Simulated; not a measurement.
# Run report: Nb2O5, single-point calculation

Nb2O5 (P1, 7 atoms in the cell), computed with DFT r2SCAN, scalar-relativistic, plane waves, PAW, no spin polarisation.

The structure derives from a Materials Project entry. It belongs to a series of runs on one base structure; here: all atoms moved at random (sigma 0.06 A a component), cell strained at random (sigma 0.01). Figures and captions count atoms from 1; the log counts them from 0 in places.

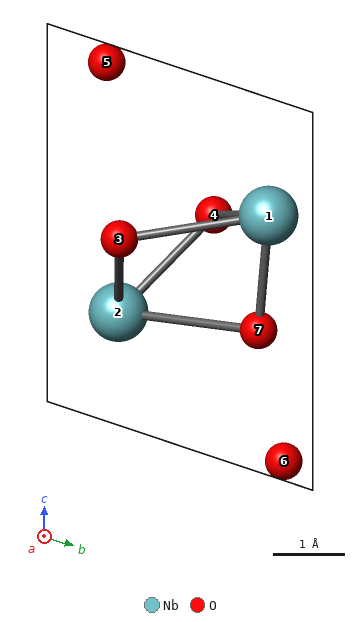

*The structure (ball-and-stick view of the cell of the calculation, along the a axis; atoms are numbered from 1 in the order of the input). An atom can appear more than once, as a periodic image.*

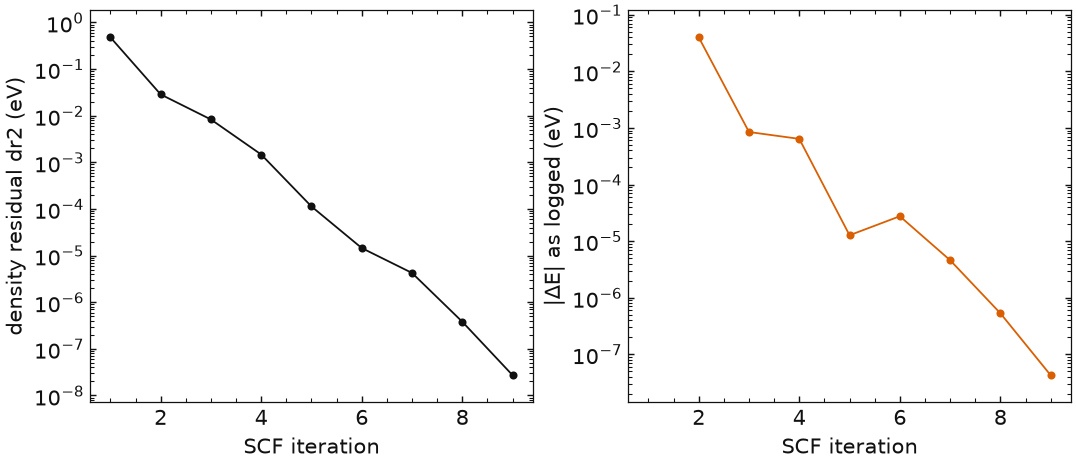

*Convergence of the self-consistent field: density residual dr2 and size of the energy change against the SCF iteration.*

The residual falls at every step.

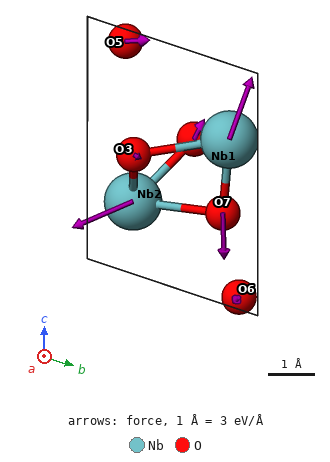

*Forces on the atoms as pink arrows (ball-and-stick view of the cell of the calculation, along the a axis; atoms are numbered from 1 in the order of the input).*

The largest act on Nb2 (4.51 eV/Å); Nb1 (4.49 eV/Å); O7 (3.39 eV/Å); O5 (2.04 eV/Å), among others. The geometry is not a stationary point of this energy.

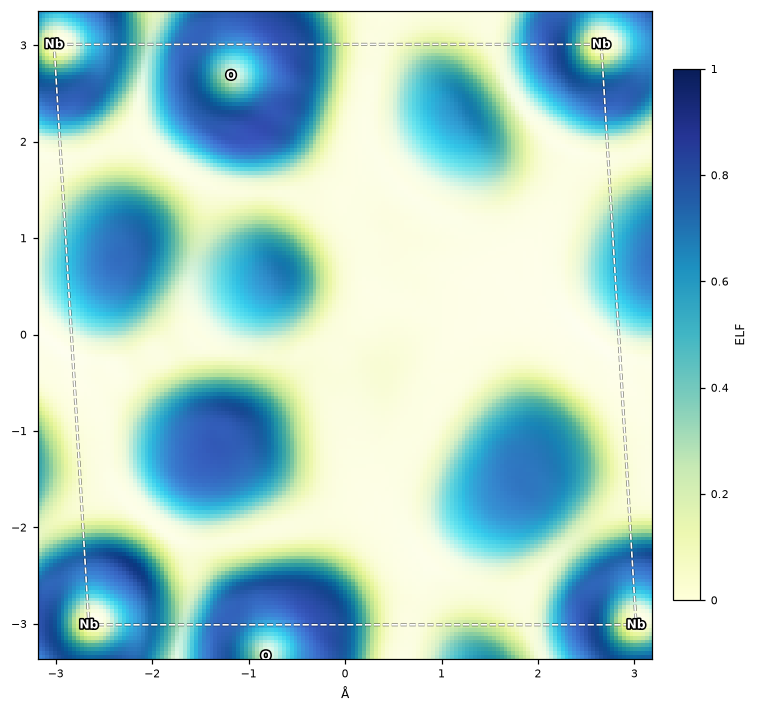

*ELF on the (110) plane of the conventional cell.*

The section cuts through Nb and O sites. Nb–O (1.86 Å): the ELF peaks at about 0.80 in the valence shell of O, 0.6 Å from its nucleus, and drops to about 0.35 between the two atoms. The strong features right at Nb lie inside the PAW spheres (semicore, d or f shells) and say nothing about bonding. Core electrons are frozen (PAW), so the fields are smoothed inside the atomic spheres.

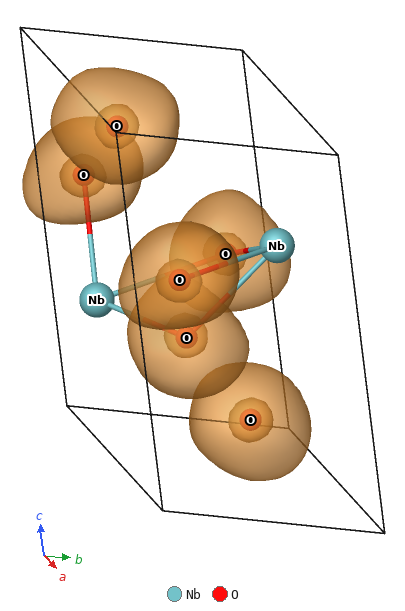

*Isosurface of the ELF at 0.65 (orange), seen at an oblique angle. Only the valence region is drawn (cores and ρ < 0.01 e/Å³ removed). Sticks mark near contacts. The outline is the cell set on symmetry axes.*

Profiles from the grid: Nb–O (1.86 Å): the ELF peaks at about 0.80 in the valence shell of O, 0.6 Å from its nucleus, and drops to about 0.30 between the two atoms. Nb–O (1.94 Å): the ELF peaks at about 0.80 in the valence shell of O, 0.6 Å from its nucleus, and drops to about 0.30 between the two atoms.

These pictures come from the run below.

Input file:
```yaml
crystal:
  lattice:
    - [2.9993738768, -2.57485232, 0.0120471102]
    - [3.0295194437, 2.6105274319, 0.0395630966]
    - [-2.6878563046, 0.0109394714, 5.0404760369]
  atoms:
    - { symbol: Nb, position: [0.7683676188, 0.8337136399, 0.6878980479] }
    - { symbol: Nb, position: [0.1384425042, 0.268084537, 0.2996053813] }
    - { symbol: O, position: [0.7155050133, 0.2718344108, 0.4938566603] }
    - { symbol: O, position: [0.2026801582, 0.6275488023, 0.6414372333] }
    - { symbol: O, position: [0.0939719763, 0.2238644957, 0.9505733854] }
    - { symbol: O, position: [0.7858901433, 0.8909239476, 0.0510822274] }
    - { symbol: O, position: [0.383144586, 0.7960281665, 0.3755470643] }
basis:
  ecutwfc: 500
kpoints:
  mp_grid: { grid: [8, 8, 6] }
hamiltonian:
  xc: r2scan
scf:
  occupations: { method: gaussian, width: 0.05 }
output:
  forces: true
  stress: true
  eigenvalues: true
  write_density: true
  write_potential: true
  elf: true
  volumetric_format: npy
```

Run as:
```bash
dft run input.yaml --threads 2 --pin off --max-ram 5120MiB --backend cpu --events-out ev --progress --plain --runs-dir out
```

What the program printed:
```
Engine: dft, x86_64-unknown-linux-gnu
Pseudopotentials: kind: paw
Pseudopotential: Nb, paw, valence charge 13, recommended cutoff 500 eV (meta_gga), Nb.paw
Pseudopotential: O, paw, valence charge 6, recommended cutoff 500 eV (meta_gga), O.paw
Functional definition: r2SCAN
  parameter k0 = 0.174
  parameter k1 = 0.065
  parameter a1 = 4.9479
  exchange = r2scan_x(k0 = k0, k1 = k1, a1 = a1)
  correlation = r2scan_c
Crystal: 7 atoms, lattice volume = 79.143 Å³
Basis set: ecut = 500 eV, 2019 PW (Γ), exchange–correlation on 120×120×180 points (64 copies of the dense FFT grid, shifted against one another)
Bands: 35, of which v1, the nominal top of the filled ones, is band 28 counted from 1 (27 counted from 0)
Symmetry: 1 space group operations
Space group: P1 (ITA 1), of the structure as read, at distance tolerance 4.3e-5 Å
k-points: 196 of 384 (time reversal used)
Non-local potential: Nb, projectors of the file, l = 0: 3, l = 1: 2, l = 2: 2, l = 3: 1
Non-local potential: O, projectors of the file, l = 0: 2, l = 1: 2, l = 2: 1
PAW form: soft (Blöchl's): semilocal exchange-correlation on the pseudo side does not see the compensation charge
PAW frozen core: Nb, regenerated for the run's functional (the file was generated under x = pbe(κ = 0.804, μ = 0.2195149727645171), c = pbe(β = 0.06672455060314922))
PAW frozen core: O, regenerated for the run's functional (the file was generated under x = pbe(κ = 0.804, μ = 0.2195149727645171), c = pbe(β = 0.06672455060314922))
PAW one-centre angular grid: Nb, 590 points (default); XC on 160 Gauss nodes
PAW one-centre angular grid: O, 302 points (default); XC on 160 Gauss nodes
Initial density: superposition of atomic densities (neutral atoms: chi_scale 0, normalization atom), corrected by the library's trained network
Initial wavefunctions: pseudopotential atomic-orbital guess
Functional: x = r2scan, c = r2scan; τ floored in thin density (d = 2e-4 eV/Å³)
SCF iter   1: F=—  HF=-11974.003295 eV  |F-HF|=—  |Δ(HF+E_count)|=         —  Δρ=2.24e-2  dr2=4.79e-1  dr2_τ=5.72e-1  ethr=1.77e-3  ⟨swp⟩=6.1  Hψ=27764  notcnv=0
preconditioner: auto → Resta (q_TF=auto, 2.575 Å⁻¹)  ε∞=6.2  [insulator: Δε(μ)=2.296 eV  Ē_g=11.524 eV  σ=0.050 eV  W_gap=1.00  n_scr=28 (ndim 8)  ℏωp=26.4 eV  f_vac=0.056  D(μ)=0.00/eV (n_scr^D=0)  ε∞_Penn≈6.2]
SCF iter   2: F=—  HF=-11974.043153 eV  |F-HF|=—  |Δ(HF+E_count)|=   3.99e-2  Δρ=1.03e-2  dr2=2.86e-2  dr2_τ=2.92e-2  ethr=8.56e-4  ⟨swp⟩=3.0  Hψ=13352  notcnv=0  defer=368
SCF iter   3: F=—  HF=-11974.044000 eV  |F-HF|=—  |Δ(HF+E_count)|=   8.47e-4  Δρ=4.65e-3  dr2=8.29e-3  dr2_τ=7.56e-4  ethr=5.10e-5  ⟨swp⟩=2.0  Hψ=11342  notcnv=0  defer=368
SCF iter   4: F=—  HF=-11974.044640 eV  |F-HF|=—  |Δ(HF+E_count)|=   6.41e-4  Δρ=1.83e-3  dr2=1.47e-3  dr2_τ=1.79e-4  ethr=1.48e-5  ⟨swp⟩=2.6  Hψ=11377  notcnv=0  defer=368
SCF iter   5: F=—  HF=-11974.044653 eV  |F-HF|=—  |Δ(HF+E_count)|=   1.27e-5  Δρ=4.35e-4  dr2=1.13e-4  dr2_τ=1.83e-5  ethr=2.63e-6  ⟨swp⟩=2.0  Hψ=9685  notcnv=0  defer=368
SCF iter   6: F=—  HF=-11974.044681 eV  |F-HF|=—  |Δ(HF+E_count)|=   2.75e-5  Δρ=1.17e-4  dr2=1.45e-5  dr2_τ=1.01e-6  ethr=2.02e-7  ⟨swp⟩=2.4  Hψ=11305  notcnv=0  defer=368
SCF iter   7: F=—  HF=-11974.044685 eV  |F-HF|=—  |Δ(HF+E_count)|=   4.60e-6  Δρ=8.05e-5  dr2=4.24e-6  dr2_τ=6.11e-7  ethr=2.59e-8  ⟨swp⟩=2.0  Hψ=10202  notcnv=0  defer=368
SCF iter   8: F=—  HF=-11974.044685 eV  |F-HF|=—  |Δ(HF+E_count)|=   5.31e-7  Δρ=2.11e-5  dr2=3.81e-7  dr2_τ=3.59e-8  ethr=7.57e-9  ⟨swp⟩=2.0  Hψ=10166  notcnv=0  defer=368
SCF iter   9: F=-11974.044685 eV  HF=-11974.044685 eV  |F-HF|=5.98e-9  |Δ(HF+E_count)|=   4.27e-8  Δρ=5.73e-6  dr2=2.72e-8  dr2_τ=3.78e-9  ethr=1.79e-10  ⟨swp⟩=14.2  Hψ=48535  notcnv=0
SCF 1 converged in 9 iterations: F = -11974.044685 eV  dr2 = 2.72e-8
  greatest PAW one-centre occupation: 1.001 electrons in one spin orbital (limit 2), on the Nb atom at site 0 (counted from 0), in its partial waves of l = 0
SCF converged after 9 iterations
Free energy (F): -11974.044685 eV
Harris-Foulkes:  -11974.044685 eV  (|F-HF|=5.98e-9)
Internal energy: -11974.044685 eV  (E = F + TS)
E sigma→0 (E₀):  -11974.044685 eV
Fermi energy:    10.939492 eV
--- Per-component energies (eV) ---
  E_band       = -346.517851
  E_kinetic    = 1670.785172
  E_local      = -3676.591504  (includes V_loc(G=0)·N_el)
  E_nonlocal   = 466.687413
  E_hartree    = 1264.179768
  E_xc         = -707.789758
  E_vxc        = -1002.876684  (∫ρ·V_xc dr)
  E_paw        = -6976.725112  (= ΣΔE_a)
  E_vpaw       = -396.017906  (= ΣTr[D̂ρ^β])
  E_aug_tail   = 0.005143  (compensation charges beyond the density's cutoff)
  E_vtau       = 63.132178  (kinetic-family band-sum trace: ∫τ·v_τ [+ j·A + Jᵃ·Aᵃ] dr)
  E_ewald      = -4014.051240
  E_core_change = -0.544566  (= ΣΔE_core)
  E_smearing   = -0.000000  (= −TS)
  E_closure    = -0.000000  (closes the sum)
  Σ components = -11974.044685   (vs F -11974.044685, Δ=0.00e0)
--- Forces (eV/Å), atoms counted from 1 ---
  atom   1  Nb    -0.39113045     0.43440236     4.45097651
  atom   2  Nb    -1.53222432    -3.00782468    -2.99286620
  atom   3  O      0.33851771     0.52720717    -0.10358972
  atom   4  O      0.65367817    -0.28283962     1.51599628
  atom   5  O      1.90856344     0.38657346     0.60893398
  atom   6  O     -0.71885365     0.26994743    -0.54610587
  atom   7  O     -0.25855030     1.67240042    -2.93335868
  max |Σ_I F_I| component: 1.33e-4 eV/Å
--- Stress (GPa, compression-positive) ---
       11.085470      -4.120288      -1.198661
       -4.120289       2.904960       2.721839
       -1.198663       2.721836       2.709533
  P = ⅓ Tr σ = 5.5667 GPa (55.667 kbar)
--- Band table (eV; the first three rows and the last of 196) ---
  k-point 0: bands = ["-47.3945", "-47.1475", "-23.1807", "-22.9048", "-22.6739", "-22.6320", "-22.4609", "-22.4219", "-10.2552", "-8.5678", "-8.2368", "-7.6491", "-7.1135", "3.4494", "3.8196", "4.3801", "4.5615", "5.7074", "5.8733", "6.3257", "6.7530", "6.9478", "7.7240", "7.9445", "8.1078", "8.3881", "9.1302", "9.9629", "13.1526", "13.4011", "14.0249", "14.0724", "14.5171", "15.1816", "15.5767"]
  k-point 1: bands = ["-47.3935", "-47.1486", "-23.1496", "-22.9049", "-22.6808", "-22.6241", "-22.4996", "-22.4205", "-10.1656", "-8.5834", "-8.2332", "-7.7501", "-7.1152", "3.4734", "3.8506", "4.2345", "4.8222", "5.5149", "5.9032", "6.4220", "6.5841", "7.0546", "7.4907", "8.0281", "8.1113", "8.6223", "9.1750", "9.8707", "13.0057", "13.4763", "13.9793", "14.2472", "14.5488", "15.1009", "15.6969"]
  k-point 2: bands = ["-47.3914", "-47.1508", "-23.0797", "-22.8913", "-22.6941", "-22.6118", "-22.5981", "-22.4146", "-9.9575", "-8.6213", "-8.2354", "-7.9656", "-7.1172", "3.5623", "3.8708", "4.2041", "4.9478", "5.3150", "6.0121", "6.1743", "6.7265", "7.0311", "7.6081", "7.9554", "8.1585", "8.7878", "9.2493", "9.6461", "13.1345", "13.5347", "13.7388", "14.3326", "14.6544", "15.1136", "15.9124"]
  k-point 195: bands = ["-47.3870", "-47.1468", "-23.1522", "-22.9719", "-22.8060", "-22.6372", "-22.5376", "-22.4442", "-8.9807", "-8.6891", "-8.3853", "-7.6778", "-7.3707", "3.8104", "4.0177", "4.3038", "4.8441", "5.4736", "5.6285", "6.0340", "6.6120", "6.9317", "7.3665", "7.9251", "8.1387", "9.2126", "9.5282", "9.8199", "12.2315", "12.6485", "13.2157", "13.6302", "14.5772", "15.2326", "15.5963"]
```

Results in brief:

```json
{"quantity": "outcome", "value": "converged"}
{"quantity": "space group (tolerance 0.01 Å)", "value": "P1 (1)"}
{"quantity": "electrons treated", "value": "56"}
{"quantity": "free energy", "value": "−11974.0447 eV"}
{"quantity": "Fermi energy", "value": "10.939 eV"}
{"quantity": "gap on the k-point mesh", "value": "1.95 eV"}
{"quantity": "pressure", "value": "5.57 GPa"}
{"quantity": "largest force (length of the vector)", "value": "4.511 eV/Å"}
{"quantity": "hardware", "value": "2 threads of Intel Xeon @ 2.50GHz (Skylake/Cascade Lake), 189 GiB of memory available, shared host"}
{"quantity": "wall time", "value": "1.9 min (CPU time 3.8 min)"}
{"quantity": "peak memory", "value": "0.84 GiB"}
```
